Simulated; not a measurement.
# Cost against accuracy in the optics of Mg2Ge, part 2 of 2

How far do the settings move the optical read-outs of Mg2Ge? The cell comes from an older database entry, whose edges can differ from later determinations, mostly by under a per cent.

DFT, PBE, plane-wave PAW, default files, scalar-relativistic, independent-particle optical response without local fields.

So far, electronic dielectric constant ε∞, mean over x, y and z (by symmetry where fewer were run): step 2 (spectrum) 17.6.

The database entry behind the starting cell differs from later determinations by our own check (0.1 to 0.3 % short, probably kX units), so it need not match the best structure at ambient conditions.

## (6) Settings drawn wide

Against step 2, at the same geometry, the search for a lower state changes.

A run with unusual but legal settings.

The input, input.yaml:

```yaml
crystal:
  lattice:
    - [0.0, 3.189, 3.189]
    - [3.189, 0.0, 3.189]
    - [3.189, 3.189, 0.0]
  atoms:
    - { symbol: Ge, position: [0.0, 0.0, 0.0] }
    - { symbol: Mg, position: [0.75, 0.75, 0.75] }
    - { symbol: Mg, position: [0.25, 0.25, 0.25] }
kpoints:
  mp_grid: { grid: [8, 8, 8] }
scf:
  occupations: { method: fermi_dirac, width: 0.1 }
  lower_state_search: standard
hamiltonian:
  xc: pbe
  pseudopotentials: { kind: paw }
output:
  optics:
    e_range: [0, 25]
    de: 0.05
    sigma: 0.2
    drude_damping: 0.1
    nscf_kmesh: { grid: [11, 11, 11] }
    bands: auto
```

Run with:

```bash
$ dft run input.yaml --threads 2 --pin off --max-ram 5120MiB --backend cpu --events-out ev --progress --plain --runs-dir out
```

Numbers of over 12 decimals in the logs are rounded to 6 here.

Log:

```text
[...]
Crystal: 3 atoms, lattice volume = 64.862 Å³
Basis set: ecut = 420 eV, 1243 PW (Γ)
Bands: 21, of which v1, the nominal top of the filled ones, is band 17 counted from 1 (16 counted from 0)
[...]
k-points: 29 of 512
[...]
SCF 1 converged in 8 iterations: F = -8143.409628 eV  dr2 = 7.35e-13
[...]
SCF converged after 8 iterations
Free energy (F): -8143.409628 eV
[...]
Fermi energy:    7.060914 eV
[...]
(head of the table of spectra)
# eps_inf(xx yy zz) = 17.610288 17.610288 17.610288
# eps_inf_bands = all
# eps_inf_summed_bands(xx yy zz) = 17.586799 17.586799 17.586799
# eps_inf_completed(xx yy zz) = 17.610288 17.610288 17.610288
# k_sum = mesh_cells
# eps2_relative_error = 0.0010
# eps_inf_relative_error = 0.0037
# smearing_carriers = left_out (output.optics.smearing_carriers)
# f_sum_n_eff(xx yy zz) = 15.594752 15.594752 15.594752 of n_electrons = 34.000000
# f_sum_n_eff_momentum_only(xx yy zz) = 9.468270 9.468270 9.468270
# n_bands = 80
# n_bands_set_by = photon_energy
# valid_up_to_ev = 47.496821
# evaluated_top_ev = 129.950000
# all_electron_strengths = true
# band_completion = completed
# lanczos_steps = 5
# wanted_up_to_ev = 35.035173
# change_inside_cells = 0.0001 (estimated)
```

Run time: 19 s. Hardware: 2 threads of Intel Xeon 6975P-C (Granite Rapids), shared host; peak memory 0.94 GiB; 37 s of CPU time.

The Im ε has structure finer than the step of the table below, so its rows give means over 1 eV, whole bins alone (the curve runs from 0 to 25 eV). Peaks (eV: height): base run 2.7: 56.5; settings drawn wide 2.7: 56.5.

The runs together. The Im ε by photon energy; means over each step:

| photon energy (eV) | base run | settings drawn wide |
| --- | --- | --- |
| 1 | 0.478 | 0.478 |
| 2 | 17.4 | 17.4 |
| 3 | 36.2 | 36.2 |
| 4 | 12.0 | 12.0 |
| 5 | 5.02 | 5.02 |
| 6 | 2.29 | 2.29 |
| 7 | 1.13 | 1.13 |
| 8 | 0.619 | 0.619 |
| 9 | 0.342 | 0.342 |
| 10 | 0.231 | 0.231 |
| 11 | 0.183 | 0.183 |
| 12 | 0.149 | 0.149 |
| 13 | 0.130 | 0.130 |
| 14 | 0.168 | 0.168 |
| 15 | 0.123 | 0.123 |
| 16 | 0.0916 | 0.0916 |
| 17 | 0.0732 | 0.0732 |
| 18 | 0.0666 | 0.0666 |
| 19 | 0.0623 | 0.0623 |
| 20 | 0.0486 | 0.0486 |
| 21 | 0.0295 | 0.0295 |
| 22 | 0.0234 | 0.0234 |
| 23 | 0.0162 | 0.0162 |
| 24 | 0.0154 | 0.0154 |

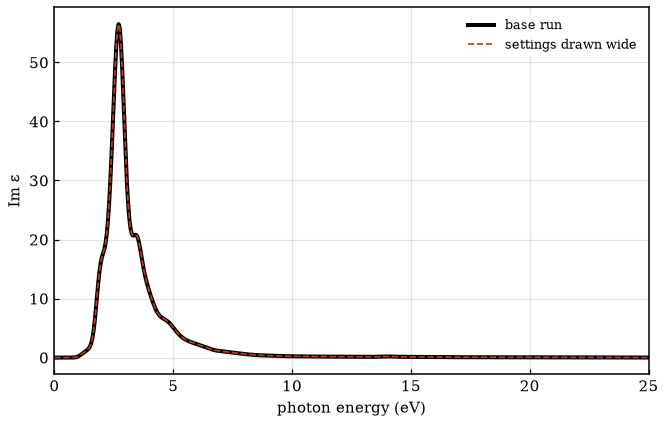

Im ε against photon energy.

ε∞ stays at 17.6, the least direct gap stays at 1.06 eV, the onset stays at 1.21 eV and the main peak stays at 2.70 eV, at about the same cost.

## (7) Runs side by side

Times are for 2 threads of Intel Xeon 6975P-C (Granite Rapids), shared host. Results by setting:

| no. | run | least direct gap on the mesh (eV) | absorption onset, first axis (α over 10⁴ cm⁻¹, or the direct gap if that lies higher) (eV) | electronic dielectric constant ε∞, mean over x, y and z (by symmetry where fewer were run) | main peak of Im epsilon, first axis (eV) | time | memory (GiB) |
| --- | --- | --- | --- | --- | --- | --- | --- |
| 1 | spectrum | 1.061 | 1.213 | 17.61 | 2.705 | 20 s | 0.94 |
| 2 | volume, -4 % | 1.294 | 1.431 | 16.65 | 2.823 | 19 s | 0.91 |
| 3 | spin-orbit coupling | 0.9985 | 1.209 | 17.62 | 2.702 | 1.9 min | 1.8 |
| 4 | settings drawn wide | 1.061 | 1.213 | 17.61 | 2.705 | 19 s | 0.92 |
| 5 | settings drawn wide | 1.061 | 1.213 | 17.61 | 2.705 | 19 s | 0.94 |

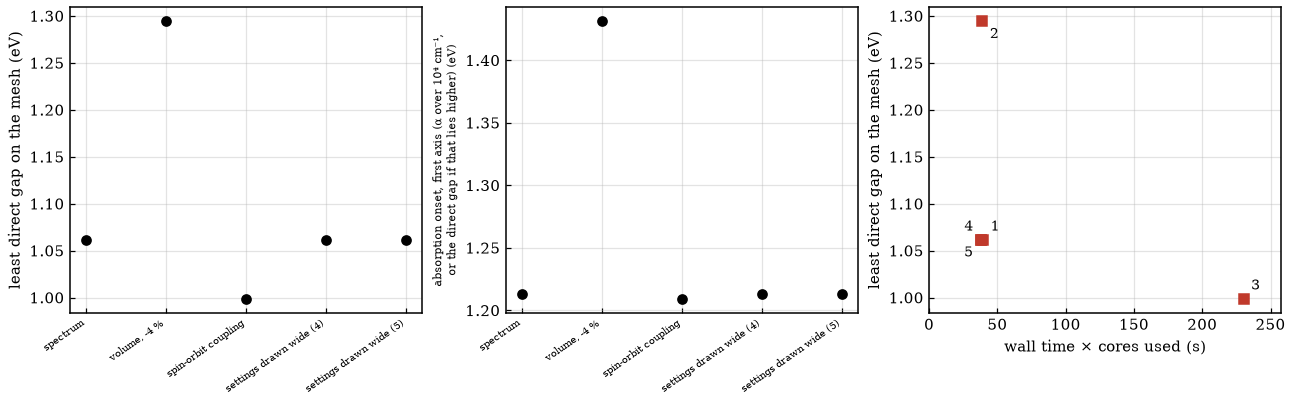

The series as plots; the last panel sets the first result against cost, with the runs numbered as in the table.

## (8) What came out

```
electronic dielectric constant ε∞, mean over x, y and z (by symmetry where fewer were run) (independent particles)                                  : 17.6
absorption onset, first axis (α over 10⁴ cm⁻¹, or the direct gap if that lies higher)                                                               : 1.21 eV
main peak of Im epsilon, first axis                                                                                                                 : 2.70 eV
centre of weight of the strongest loss peak in the window, first axis                                                                               : 12.7 eV
photocurrent from vertical transitions in a film 500 nm thick on a perfect mirror (two passes), AM1.5G, no front reflection, all carriers collected : 40.2 mA/cm²
```

In words: ε∞ moves most in “volume, -4 %” (-5 %). It changes by under 1 % in “spin-orbit coupling”, “settings drawn wide” and “settings drawn wide”. The absorption coefficient passes 10⁴ cm⁻¹ at 1.21 eV, in the infrared, so it absorbs across the visible. Across the runs of step 7 the least direct gap on the mesh runs from 0.999 eV (spin-orbit coupling) to 1.29 eV (volume, -4 %), while the wall time spans a factor of 6.1. Excitons and phonon-assisted transitions are missing, and so are local fields; PBE gaps are as a rule too small, which pulls the onset down and ε∞ up. In the base run ε includes the program's bounded estimate of what the bands above those summed add.

[Logs are printed without paths, hosts, clocks, repeated set-up lines and the standing remarks that a program may print on its own settings, such as how far it seeks lower states.]

[Hosts, paths, dates, database ids (printed as entryN), source tags and the programs' standing remarks are cut or masked in the printed files.]
